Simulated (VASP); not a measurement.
# Counting the atoms in a cell of LaC₂

LaC₂ in the tetragonal space group I4/mmm, with a = 3.875 Å and c = 6.522 Å. This is the relaxed structure, by PBEsol in VASP.

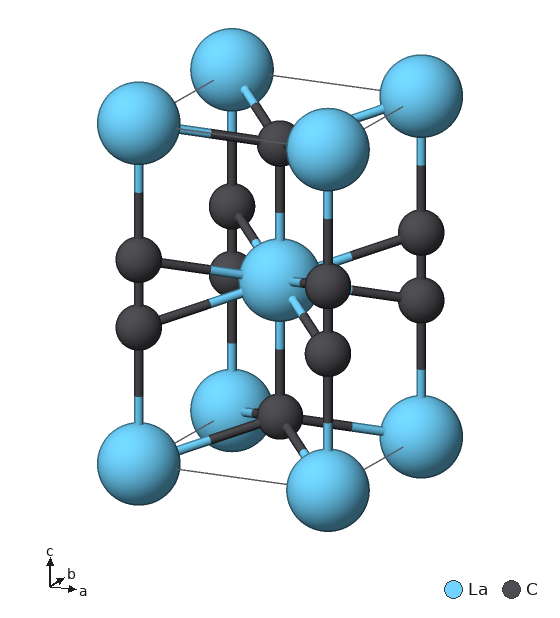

An atom on a face belongs half to this cell, one on an edge a quarter and one at a corner an eighth, since the neighbouring cells share it. That gives:

```
element        place  drawn  share of each  atoms
     La  at a corner      8            1/8      1
     La       inside      1              1      1
      C   on an edge      8            1/4      2
      C       inside      2              1      2
```

So the cell holds 2 La and 4 C, which is two formula units of LaC₂.

Its volume is 97.93 Å³ and the atoms in it weigh 325.85 u, so the density is 325.85 × 1.6605 / 97.93 = 5.53 g/cm³.

Run time: 1.8 min on 2 MPI ranks of AMD EPYC 7R43 (Zen 3), shared host (VASP, cell relaxation, PBEsol, LaC2, 3 atoms, k-mesh 10×10×10, cutoff 400 eV).
